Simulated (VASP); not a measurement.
# Band-edge properties of TlBr, part 5 of 6

Aim: the gap of TlBr, the masses at its band edges and their response to strain. The start is a cell from a database of measured crystal structures.

VASP 6.6.1, plane waves and PAW; the level of theory is named at each step.

So far, least gap on mesh and path (eV): step 3 (bands on a dense mesh, PBE) 1.86; step 5 (bands with spin-orbit coupling, PBE, spin-orbit coupling) 1.35; step 8 (bands on the mesh of the strain series, PBE) 1.86; step 10 (bands of the strained cell, strain hydrostatic -0.5 %, PBE) 1.82.

## (12) Bands of the strained cell, strain hydrostatic 0.5 %

Level of this step: PBE; plane waves and PAW (Tl_d, Br) (VASP).

INCAR reads:

```
SYSTEM = TlBr
PREC = Accurate
ENCUT = 400
EDIFF = 1E-06
NELM = 100
ISMEAR = 0
SIGMA = 0.02
LREAL = .FALSE.
ALGO = Normal
GGA = PE
NBANDS = 22
LORBIT = 11
LWAVE = .FALSE.
LCHARG = .FALSE.
KPAR = 4
ISIF = 2
```

POSCAR reads:

```
TlBr
1.0
    3.9999000000      0.0000000000      0.0000000000
    0.0000000000      3.9999000000      0.0000000000
    0.0000000000      0.0000000000      3.9999000000
Tl Br
1 1
Direct
    0.0000000000      0.0000000000      0.0000000000
    0.5000000000      0.5000000000      0.5000000000
```

KPOINTS reads:

```
Automatic mesh
0
Gamma
8 8 8
0 0 0
```

KPOINTS_OPT reads:

```
Line mode
16
Line-mode
Reciprocal
  0.00000000   0.00000000   0.00000000 GAMMA
  0.00000000   0.50000000   0.00000000 X

  0.00000000   0.50000000   0.00000000 X
  0.50000000   0.50000000   0.00000000 M

  0.50000000   0.50000000   0.00000000 M
  0.00000000   0.00000000   0.00000000 GAMMA

  0.00000000   0.00000000   0.00000000 GAMMA
  0.50000000   0.50000000   0.50000000 R

  0.50000000   0.50000000   0.50000000 R
  0.00000000   0.50000000   0.00000000 X

  0.50000000   0.50000000   0.00000000 M
  0.50000000   0.50000000   0.50000000 R
```

The projector-augmented-wave data sets are Tl_d and Br (PBE family, release 64).

The run is started by

```console
$ mpirun -np 4 vasp_std
```

Log:

```text
[... set-up lines as in an earlier step ...]
 entering main loop
       N       E                     dE             d eps       ncg     rms          rms(c)
DAV:   1     0.875115913490E+02    0.87512E+02   -0.81558E+03  1580   0.636E+02
DAV:   2    -0.243186696476E+01   -0.89943E+02   -0.86736E+02  1888   0.175E+02
DAV:   3    -0.579342866219E+01   -0.33616E+01   -0.33453E+01  1884   0.284E+01
DAV:   4    -0.581488886233E+01   -0.21460E-01   -0.21458E-01  1730   0.272E+00
[...]
DAV:  10    -0.553876493990E+01   -0.12419E-03   -0.26962E-04  1774   0.631E-02    0.217E-02
DAV:  11    -0.553876837928E+01   -0.34394E-05   -0.14823E-05  1828   0.208E-02    0.677E-03
DAV:  12    -0.553876879366E+01   -0.41438E-06   -0.12775E-06  1718   0.449E-03
   1 F= -.55387688E+01 E0= -.55387688E+01  d E =-.493731E-39
 Start KPOINTS_OPT (optional k-point list driver)
k-point batch [1-35\96]
       N       E                     dE             ncg
DAV:   1    -0.249686454175E+03   -0.13373E+05     1612
DAV:   2    -0.334250866190E+04   -0.30928E+04     1862
DAV:   3    -0.345434699689E+04   -0.11184E+03     1904
DAV:   4    -0.345502397093E+04   -0.67697E+00     1736
DAV:   5    -0.345503229536E+04   -0.83244E-02     1982
DAV:   6    -0.345503246624E+04   -0.17088E-03     1800
DAV:   7    -0.345503247048E+04   -0.42376E-05     1840
DAV:   8    -0.345503247065E+04   -0.16596E-06     1230
[...]
k-point batch [71-96\96]
       N       E                     dE             ncg
DAV:   1     0.577027218951E+04   -0.15062E+05     1160
DAV:   2     0.340801808700E+04   -0.23623E+04     1388
DAV:   3     0.333026744197E+04   -0.77751E+02     1428
DAV:   4     0.332982612475E+04   -0.44132E+00     1304
DAV:   5     0.332982041385E+04   -0.57109E-02     1368
DAV:   6     0.332982029190E+04   -0.12195E-03     1302
DAV:   7     0.332982028893E+04   -0.29627E-05     1280
DAV:   8     0.332982028878E+04   -0.15157E-06      950
```

Elapsed: 34 s, on 4 MPI ranks of AMD EPYC 7R43, shared host; peak memory 0.61 GiB; 2.2 min of CPU time.

Parts of OUTCAR (step 12):

```text
  Total        0.3110886      0.3110886      0.3110886     -0.0000000     -0.0000000     -0.0000000
  in kB        7.7883830      7.7883830      7.7883830     -0.0000000     -0.0000000     -0.0000000
  external PRESSURE =       7.7883830 kB  Pullay stress =       0.0000000 kB

 POSITION                                       TOTAL-FORCE (eV/Angst)
 -----------------------------------------------------------------------------------
      0.00000      0.00000      0.00000         0.000000      0.000000      0.000000
      1.99995      1.99995      1.99995         0.000000      0.000000      0.000000
 -----------------------------------------------------------------------------------
    total drift:                               -0.000000      0.000000      0.000000

  FREE ENERGIE OF THE ION-ELECTRON SYSTEM (eV)
  ---------------------------------------------------
  free  energy   TOTEN  =        -5.5387687937 eV

  energy  without entropy=       -5.5387687937  energy(sigma->0) =       -5.53876879

[... 2 parts as in an earlier step ...]

[... 1 further part left out ...]
[key lines of the parts left out:]
E-fermi :   2.4011
```

The electronic bands at the labelled points (eV, zero at the valence-band top; v1 is the highest filled band, c1 the lowest empty one):

```tsv
point	v4	v3	v2	v1	c1	c2	c3	c4
Γ	-4.61	-1.24	-1.24	-1.24	7.06	7.06	7.18	7.18
X	-5.44	-0.75	-0.75	0.00	1.90	5.77	5.77	8.06
M	-3.72	-2.82	-2.82	-0.67	4.86	4.86	7.34	7.71
Γ	-4.61	-1.24	-1.24	-1.24	7.06	7.06	7.18	7.18
R	-2.76	-1.84	-1.84	-1.84	2.21	2.21	2.21	12.74
X	-5.44	-0.75	-0.75	0.00	1.90	5.77	5.77	8.06
jump to M	-3.72	-2.82	-2.82	-0.67	4.86	4.86	7.34	7.71
R	-2.76	-1.84	-1.84	-1.84	2.21	2.21	2.21	12.74
```

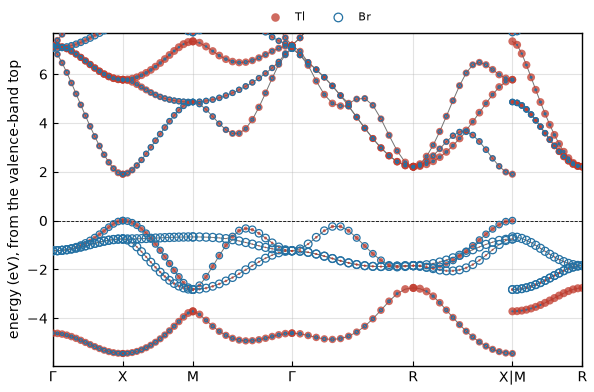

Electronic bands along the path; dots are coloured as in the legend, and their area grows with the weight.

For the least gap on mesh and path, step 8 gave 1.86 eV; this run, with strain hydrostatic 0.5 %, gives 1.90 eV.

## (13) Strained cell, atoms relaxed, strain along x -0.5 %

INCAR: that of step 12 with these lines changed.

```diff
@@ -10,3 +10,3 @@
 GGA = PE
-NBANDS = 22
+NBANDS = 16
 LORBIT = 11
@@ -15,2 +15,5 @@
 KPAR = 4
+IBRION = 2
+NSW = 30
 ISIF = 2
+EDIFFG = -0.003
```

POSCAR reads:

```
TlBr
1.0
    3.9601000000      0.0000000000      0.0000000000
    0.0000000000      3.9800000000      0.0000000000
    0.0000000000      0.0000000000      3.9800000000
Tl Br
1 1
Direct
    0.0000000000      0.0000000000      0.0000000000
    0.5000000000      0.5000000000      0.5000000000
```

KPOINTS is that of step 12.

The run is started by

```console
$ mpirun -np 4 vasp_std
```

Log:

```text
[... set-up lines as in an earlier step ...]
 entering main loop
       N       E                     dE             d eps       ncg     rms          rms(c)
DAV:   1     0.836080229319E+02    0.83608E+02   -0.84762E+03  2496   0.876E+02
DAV:   2    -0.299931164535E+01   -0.86607E+02   -0.83805E+02  3112   0.203E+02
DAV:   3    -0.577898703550E+01   -0.27797E+01   -0.27766E+01  2688   0.336E+01
DAV:   4    -0.579304049750E+01   -0.14053E-01   -0.14053E-01  3256   0.291E+00
[...]
DAV:  10    -0.552991694355E+01   -0.12429E-03   -0.27427E-04  2696   0.883E-02    0.205E-02
DAV:  11    -0.552991685486E+01    0.88691E-07   -0.28429E-05  2864   0.368E-02    0.635E-03
DAV:  12    -0.552991720775E+01   -0.35289E-06   -0.30344E-06  2808   0.877E-03
   1 F= -.55299172E+01 E0= -.55299172E+01  d E =-.552992E+01
[...]
reached required accuracy - stopping structural energy minimisation
```

Wall time 22 s (4 MPI ranks); peak memory 0.64 GiB.

OUTCAR, selected parts (step 13):

```text
  Total        0.5337803      0.4842288      0.4842288      0.0000000      0.0000000      0.0000000
  in kB       13.6332943     12.3676984     12.3676984      0.0000000      0.0000000      0.0000000
  external PRESSURE =      12.7895637 kB  Pullay stress =       0.0000000 kB

 POSITION                                       TOTAL-FORCE (eV/Angst)
 -----------------------------------------------------------------------------------
      0.00000      0.00000      0.00000         0.000000      0.000000      0.000000
      1.98005      1.99000      1.99000         0.000000      0.000000      0.000000
 -----------------------------------------------------------------------------------
    total drift:                                0.000000      0.000000      0.000000

  FREE ENERGIE OF THE ION-ELECTRON SYSTEM (eV)
  ---------------------------------------------------
  free  energy   TOTEN  =        -5.5299172077 eV

  energy  without entropy=       -5.5299172077  energy(sigma->0) =       -5.52991721

[... 1 part as in an earlier step ...]

[... 3 further parts left out ...]
[key lines of the parts left out:]
E-fermi :   2.6041
```

The run keeps the 16 symmetry operations of its start, so it cannot find a distortion of lower symmetry.

The forces vanish from the start, and no atom moves.

## (14) Bands of the strained cell, strain along x -0.5 %

INCAR: that of step 13 with these lines changed.

```diff
@@ -10,3 +10,3 @@
 GGA = PE
-NBANDS = 16
+NBANDS = 22
 LORBIT = 11
@@ -15,5 +15,2 @@
 KPAR = 4
-IBRION = 2
-NSW = 30
 ISIF = 2
-EDIFFG = -0.003
```

POSCAR is that of step 13.

KPOINTS is that of step 13.

KPOINTS_OPT reads:

```
Line mode
16
Line-mode
Reciprocal
  0.00000000   0.00000000   0.00000000 GAMMA
  0.00000000   0.00000000   0.50000000 X

  0.00000000   0.00000000   0.50000000 X
  0.00000000   0.50000000   0.50000000 M

  0.00000000   0.50000000   0.50000000 M
  0.00000000   0.00000000   0.00000000 GAMMA

  0.00000000   0.00000000   0.00000000 GAMMA
  0.50000000   0.00000000   0.00000000 Z

  0.50000000   0.00000000   0.00000000 Z
  0.50000000   0.00000000   0.50000000 R

  0.50000000   0.00000000   0.50000000 R
  0.50000000   0.50000000   0.50000000 A

  0.50000000   0.50000000   0.50000000 A
  0.50000000   0.00000000   0.00000000 Z

  0.00000000   0.00000000   0.50000000 X
  0.50000000   0.00000000   0.50000000 R

  0.00000000   0.50000000   0.50000000 M
  0.50000000   0.50000000   0.50000000 A
```

The run is started by

```console
$ mpirun -np 4 vasp_std
```

Log:

```text
[... set-up lines as in an earlier step ...]
 entering main loop
       N       E                     dE             d eps       ncg     rms          rms(c)
DAV:   1     0.870932793120E+02    0.87093E+02   -0.81226E+03  3452   0.635E+02
DAV:   2    -0.256371415542E+01   -0.89657E+02   -0.86130E+02  3942   0.174E+02
DAV:   3    -0.577465901933E+01   -0.32109E+01   -0.31974E+01  4072   0.280E+01
DAV:   4    -0.579296944385E+01   -0.18310E-01   -0.18309E-01  3634   0.258E+00
[...]
DAV:  10    -0.552991266402E+01   -0.11260E-03   -0.23827E-04  3798   0.601E-02    0.183E-02
DAV:  11    -0.552991696272E+01   -0.42987E-05   -0.14512E-05  3966   0.209E-02    0.614E-03
DAV:  12    -0.552991724218E+01   -0.27946E-06   -0.17103E-06  3670   0.506E-03
   1 F= -.55299172E+01 E0= -.55299172E+01  d E =-.463766E-37
 Start KPOINTS_OPT (optional k-point list driver)
k-point batch [1-75\144]
       N       E                     dE             ncg
DAV:   1    -0.148294211164E+03   -0.24706E+05     3468
DAV:   2    -0.691197726831E+04   -0.67637E+04     3978
DAV:   3    -0.715327819533E+04   -0.24130E+03     4056
DAV:   4    -0.715464254584E+04   -0.13644E+01     3752
DAV:   5    -0.715465942531E+04   -0.16879E-01     4092
DAV:   6    -0.715465977772E+04   -0.35241E-03     3888
DAV:   7    -0.715465978644E+04   -0.87207E-05     3982
DAV:   8    -0.715465978677E+04   -0.33707E-06     2700
k-point batch [76-144\144]
       N       E                     dE             ncg
DAV:   1     0.243087556945E+04   -0.40787E+05     3172
DAV:   2    -0.371029179855E+04   -0.61412E+04     3778
DAV:   3    -0.391104163661E+04   -0.20075E+03     3758
DAV:   4    -0.391221131092E+04   -0.11697E+01     3510
DAV:   5    -0.391222634936E+04   -0.15038E-01     3726
DAV:   6    -0.391222666895E+04   -0.31959E-03     3552
DAV:   7    -0.391222667663E+04   -0.76827E-05     3412
DAV:   8    -0.391222667704E+04   -0.40554E-06     2562
```

It took 54 s on 4 MPI ranks; peak memory 0.82 GiB; 3.5 min of CPU time.

OUTCAR, selected parts (step 14):

```text
  Total        0.5343588      0.4848211      0.4848211     -0.0000000      0.0000000      0.0000000
  in kB       13.6480706     12.3828279     12.3828279     -0.0000000      0.0000000      0.0000000
  external PRESSURE =      12.8045754 kB  Pullay stress =       0.0000000 kB

 POSITION                                       TOTAL-FORCE (eV/Angst)
 -----------------------------------------------------------------------------------
      0.00000      0.00000      0.00000         0.000000      0.000000      0.000000
      1.98005      1.99000      1.99000         0.000000      0.000000      0.000000
 -----------------------------------------------------------------------------------
    total drift:                               -0.000000      0.000000      0.000000

  FREE ENERGIE OF THE ION-ELECTRON SYSTEM (eV)
  ---------------------------------------------------
  free  energy   TOTEN  =        -5.5299172422 eV

  energy  without entropy=       -5.5299172422  energy(sigma->0) =       -5.52991724

[... 1 part as in an earlier step ...]

[... 2 further parts left out ...]
[key lines of the parts left out:]
E-fermi :   2.6157
```

Within 0.02 Å the cell has space group Pm-3m; at a tight tolerance a small distortion makes it P4/mmm.

Electronic bands along the path, in eV, zero at the valence-band top; v1 is the highest filled band, c1 the lowest empty one:

```tsv
point	v4	v3	v2	v1	c1	c2	c3	c4
Γ	-4.67	-1.34	-1.34	-1.30	6.98	7.02	7.23	7.23
X	-5.58	-0.84	-0.81	0.00	1.85	5.73	5.81	7.99
M	-3.78	-2.97	-2.97	-0.72	4.89	4.89	7.43	7.71
Γ	-4.67	-1.34	-1.34	-1.30	6.98	7.02	7.23	7.23
Z	-5.55	-0.83	-0.83	-0.01	1.82	5.75	5.75	7.98
R	-3.75	-2.97	-2.96	-0.75	4.84	4.88	7.38	7.68
A	-2.76	-1.96	-1.94	-1.94	2.10	2.13	2.13	12.82
Z	-5.55	-0.83	-0.83	-0.01	1.82	5.75	5.75	7.98
jump to X	-5.58	-0.84	-0.81	0.00	1.85	5.73	5.81	7.99
R	-3.75	-2.97	-2.96	-0.75	4.84	4.88	7.38	7.68
jump to M	-3.78	-2.97	-2.97	-0.72	4.89	4.89	7.43	7.71
A	-2.76	-1.96	-1.94	-1.94	2.10	2.13	2.13	12.82
```

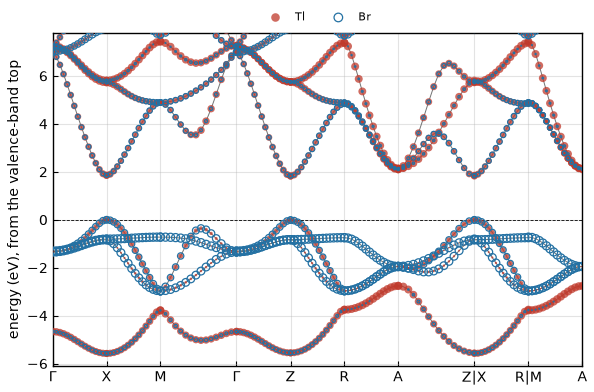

Electronic bands along the path; dots are coloured as in the legend, and their area grows with the weight.

For the least gap on mesh and path, step 8 gave 1.86 eV; this run, with strain along x -0.5 %, gives 1.82 eV.

## (15) Strained cell, atoms relaxed, strain along x 0.5 %

INCAR: that of step 14 with these lines changed.

```diff
@@ -10,3 +10,3 @@
 GGA = PE
-NBANDS = 22
+NBANDS = 16
 LORBIT = 11
@@ -15,2 +15,5 @@
 KPAR = 4
+IBRION = 2
+NSW = 30
 ISIF = 2
+EDIFFG = -0.003
```

POSCAR: that of step 14 with these lines changed.

```diff
@@ -2,3 +2,3 @@
 1.0
-    3.9601000000      0.0000000000      0.0000000000
+    3.9999000000      0.0000000000      0.0000000000
     0.0000000000      3.9800000000      0.0000000000
```

KPOINTS is that of step 14.

The run is started by

```console
$ mpirun -np 4 vasp_std
```

Log:

```text
[... set-up lines as in an earlier step ...]
 entering main loop
       N       E                     dE             d eps       ncg     rms          rms(c)
DAV:   1     0.817207582879E+02    0.81721E+02   -0.84459E+03  2520   0.869E+02
DAV:   2    -0.301570053176E+01   -0.84736E+02   -0.82202E+02  3040   0.202E+02
DAV:   3    -0.579100484765E+01   -0.27753E+01   -0.27714E+01  2824   0.334E+01
DAV:   4    -0.580441632460E+01   -0.13411E-01   -0.13411E-01  3104   0.283E+00
[...]
DAV:  10    -0.553478013142E+01   -0.13047E-03   -0.28986E-04  2680   0.901E-02    0.218E-02
DAV:  11    -0.553477952265E+01    0.60878E-06   -0.29205E-05  2944   0.369E-02    0.618E-03
DAV:  12    -0.553477994274E+01   -0.42009E-06   -0.29744E-06  2768   0.873E-03
   1 F= -.55347799E+01 E0= -.55347799E+01  d E =-.553478E+01
[...]
reached required accuracy - stopping structural energy minimisation
```

The job ended after 22 s (4 MPI ranks; peak memory 0.65 GiB; 82 s of CPU time).

Parts of OUTCAR (step 15):

```text
  Total        0.3714656      0.4202559      0.4202559      0.0000000      0.0000000      0.0000000
  in kB        9.3932070     10.6269620     10.6269620      0.0000000      0.0000000      0.0000000
  external PRESSURE =      10.2157103 kB  Pullay stress =       0.0000000 kB

 POSITION                                       TOTAL-FORCE (eV/Angst)
 -----------------------------------------------------------------------------------
      0.00000      0.00000      0.00000         0.000000      0.000000      0.000000
      1.99995      1.99000      1.99000         0.000000      0.000000      0.000000
 -----------------------------------------------------------------------------------
    total drift:                                0.000000      0.000000      0.000000

  FREE ENERGIE OF THE ION-ELECTRON SYSTEM (eV)
  ---------------------------------------------------
  free  energy   TOTEN  =        -5.5347799427 eV

  energy  without entropy=       -5.5347799427  energy(sigma->0) =       -5.53477994

[... 2 parts as in an earlier step ...]

[... 2 further parts left out ...]
[key lines of the parts left out:]
E-fermi :   2.4793
```

The forces vanish from the start, and no atom moves.

## (16) Bands of the strained cell, strain along x 0.5 %

INCAR: that of step 15 with these lines changed.

```diff
@@ -10,3 +10,3 @@
 GGA = PE
-NBANDS = 16
+NBANDS = 22
 LORBIT = 11
@@ -15,5 +15,2 @@
 KPAR = 4
-IBRION = 2
-NSW = 30
 ISIF = 2
-EDIFFG = -0.003
```

POSCAR is that of step 15.

KPOINTS is that of step 15.

KPOINTS_OPT is that of step 14.

The run is started by

```console
$ mpirun -np 4 vasp_std
```

Log:

```text
[... set-up lines as in an earlier step ...]
 entering main loop
       N       E                     dE             d eps       ncg     rms          rms(c)
DAV:   1     0.874092980858E+02    0.87409E+02   -0.81261E+03  3444   0.635E+02
DAV:   2    -0.254002969969E+01   -0.89949E+02   -0.86495E+02  4038   0.174E+02
DAV:   3    -0.578461983455E+01   -0.32446E+01   -0.32313E+01  4094   0.281E+01
DAV:   4    -0.580430761485E+01   -0.19688E-01   -0.19686E-01  3644   0.266E+00
[...]
DAV:  10    -0.553477572411E+01   -0.11815E-03   -0.25114E-04  3774   0.613E-02    0.197E-02
DAV:  11    -0.553477963885E+01   -0.39147E-05   -0.14594E-05  4000   0.208E-02    0.633E-03
DAV:  12    -0.553477998270E+01   -0.34386E-06   -0.15354E-06  3636   0.483E-03
   1 F= -.55347800E+01 E0= -.55347800E+01  d E =-.555362E-13
 Start KPOINTS_OPT (optional k-point list driver)
k-point batch [1-75\144]
       N       E                     dE             ncg
DAV:   1    -0.181096041664E+03   -0.25293E+05     3412
DAV:   2    -0.701616312493E+04   -0.68351E+04     3944
DAV:   3    -0.726999751887E+04   -0.25383E+03     4060
DAV:   4    -0.727148340379E+04   -0.14859E+01     3686
DAV:   5    -0.727150170680E+04   -0.18303E-01     4250
DAV:   6    -0.727150209219E+04   -0.38538E-03     3768
DAV:   7    -0.727150210190E+04   -0.97094E-05     4048
DAV:   8    -0.727150210227E+04   -0.37186E-06     2678
k-point batch [76-144\144]
       N       E                     dE             ncg
DAV:   1     0.254833297460E+04   -0.40904E+05     3236
DAV:   2    -0.343930588324E+04   -0.59876E+04     3706
DAV:   3    -0.363368152982E+04   -0.19438E+03     3766
DAV:   4    -0.363480094663E+04   -0.11194E+01     3452
DAV:   5    -0.363481558039E+04   -0.14634E-01     3724
DAV:   6    -0.363481589639E+04   -0.31600E-03     3518
DAV:   7    -0.363481590405E+04   -0.76625E-05     3374
DAV:   8    -0.363481590443E+04   -0.37640E-06     2496
```

Wall time 53 s (4 MPI ranks); peak memory 0.89 GiB; 3.4 min of CPU time.

OUTCAR, selected parts (step 16):

```text
  Total        0.3720780      0.4208489      0.4208489      0.0000000      0.0000000      0.0000000
  in kB        9.4086917     10.6419563     10.6419563      0.0000000      0.0000000      0.0000000
  external PRESSURE =      10.2308681 kB  Pullay stress =       0.0000000 kB

 POSITION                                       TOTAL-FORCE (eV/Angst)
 -----------------------------------------------------------------------------------
      0.00000      0.00000      0.00000         0.000000      0.000000      0.000000
      1.99995      1.99000      1.99000         0.000000      0.000000      0.000000
 -----------------------------------------------------------------------------------
    total drift:                               -0.000000      0.000000      0.000000

  FREE ENERGIE OF THE ION-ELECTRON SYSTEM (eV)
  ---------------------------------------------------
  free  energy   TOTEN  =        -5.5347799827 eV

  energy  without entropy=       -5.5347799827  energy(sigma->0) =       -5.53477998

[... 2 parts as in an earlier step ...]

[... 1 further part left out ...]
[key lines of the parts left out:]
E-fermi :   2.4264
```

The run ends at a pressure of 1.02 GPa.

## (17) Deformation of the gap

This step: gap under strain, PBE; plane waves and PAW (VASP 6.6.1).

The slopes are differences of the gaps above.

Derived from the runs above.

Linear strain along the axis, or along all three; slopes differ where strain splits an edge or moves it to another point. Gap under strain:

```tsv
strain	gap at -0.5 % (eV)	gap unstrained (eV)	gap at +0.5 % (eV)	slope under compression (eV per unit strain)	slope under tension (eV per unit strain)
hydrostatic	1.821	1.861	1.901	8.18	7.9
along x	1.823	1.861	1.855	7.64	-1.22
```

[end of part 5 of 6]

[Lines on the potential files, build, host, timing and source positions are cut from VASP's logs without a mark.]

[Logs are printed without paths, hosts, clocks, repeated set-up lines and the standing remarks that a program may print on its own settings, such as how far it seeks lower states.]

[Hosts, paths, dates, database ids (printed as entryN), source tags and the programs' standing remarks are cut or masked in the printed files.]

[In band tables of VASP the shares of atoms and orbitals are scaled to a sum of 1 inside the atoms' spheres.]
